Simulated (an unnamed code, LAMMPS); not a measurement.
**What do other settings change for glassy 83P2O5-17Al2O3 (mol %) (80 atoms)?**

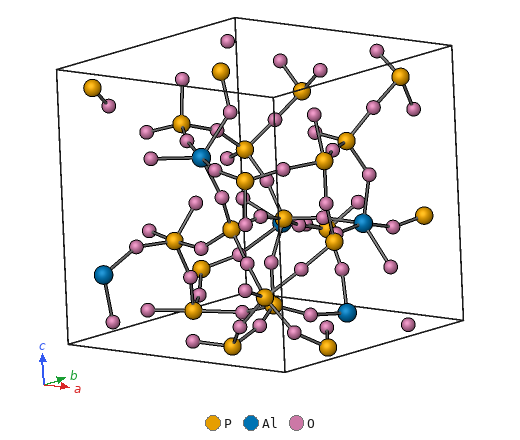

The cell (phosphorus orange, aluminium blue, oxygen pink). Bonds to atoms that aren't drawn are left out. Some periodic images of atoms are drawn too.

Density of this cell: 2.59 g/cm³. The cell holds 80 atoms: 20 P, 4 Al and 56 O. Its edges and angles: a = 10.138 Å, b = 10.138 Å, c = 10.138 Å, α = 90.0°, β = 90.0°, γ = 90.0°. 80 atoms (20 P, 4 Al, 56 O) placed at random at 2.43 g/cm³, melted at 4000 K for 10 ps at fixed volume with the Morse and Coulomb pair potential with partial charges (Pedone, Malavasi, Menziani, Cormack and Segre, J. Phys. Chem. B 110, 11780 (2006)). Quenched from 4000 K to 300 K at 6 K/ps and fixed volume, held 10 ps at zero pressure.

Geometry: as in the input.

Reference run: Kohn-Sham DFT, PBE, PAW (set soft_2), plane waves (unnamed code), cutoff 420 eV, Γ point, fixed occupations.

* r.m.s. force component: 1.434 eV/Å
* pressure: 1.449 GPa
* gap (highest filled to lowest empty level): 1.354 eV
* SCF cycles: 10
* time: 7.3 s on 8 threads of Arm Neoverse V2, shared host

**Question.** The same geometry is run again with each of these changes. How far do the results move, and how long does each run take?
- k-mesh 2×2×2
- cutoff 500 eV
- support functions high
- functional revPBE

Differences are against the plane-wave reference (Kohn-Sham DFT, PBE, PAW (set soft_2), plane waves), whose r.m.s. force component is 1.43 eV/Å. Energies are set beside the reference only for runs with its functional, potentials and electron count. The program adds a Pulay correction for the finite basis to its stress, so pressure follows the cutoff otherwise than in a code without one. Times are for 8 threads of Arm Neoverse V2, shared host. The reference's time includes ELF and grids, which some other runs skip.

```csv
run,"Δ force, r.m.s. (meV/Å)",share of r.m.s. force (%),Δ energy (meV/atom),Δ pressure (GPa),Δ gap (eV),cycles,time,host memory (GiB)
reference,-,-,-,-,-,10,7.3 s,1.2
k-mesh 2×2×2,10.7,0.745,-1.39,0.0392,0.0111,10,51 s,10
cutoff 500 eV,1.10,0.0768,-3.71,0.0242,0.0011,10,8.1 s,1.5
support functions high,0.824,0.0575,-5.73,0.0106,6.0e-4,19,5.9 min,11
functional revPBE,48.3,3.37,-,2.50,0.015,10,6.6 s,1.2
```

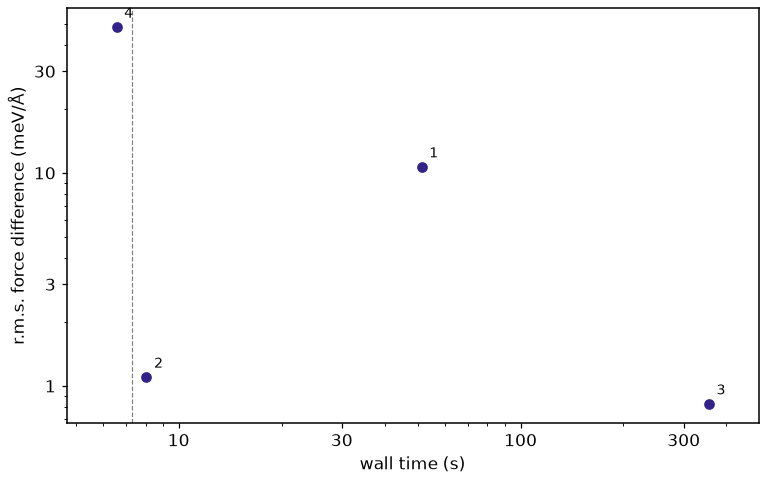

Force difference from the reference against wall time; the dashed line marks the reference's time. Points: 1 k-mesh 2×2×2; 2 cutoff 500 eV; 3 support functions high; 4 functional revPBE.

The change to functional revPBE moves the forces by 48 meV/Å r.m.s. (3.4 %). Among numerical settings the force difference runs from 0.82 meV/Å (support functions high) to 11 meV/Å (k-mesh 2×2×2). At 80 atoms the run with support functions high takes roughly 49 times the time of plane waves (whose run also made extra analyses, so the like-for-like ratio is larger), in 19 SCF cycles against 10. In energy the support functions at preset levels lie below plane waves at 420 eV. Their grid holds more waves than that cutoff, so part of the difference is likely the reference's own basis error. 

[Logs are printed without paths, hosts, clocks, repeated set-up lines and the standing remarks that a program may print on its own settings, such as how far it seeks lower states.]

[Hosts, paths, dates, database ids (printed as entryN), source tags and the programs' standing remarks are cut or masked in the printed files.]
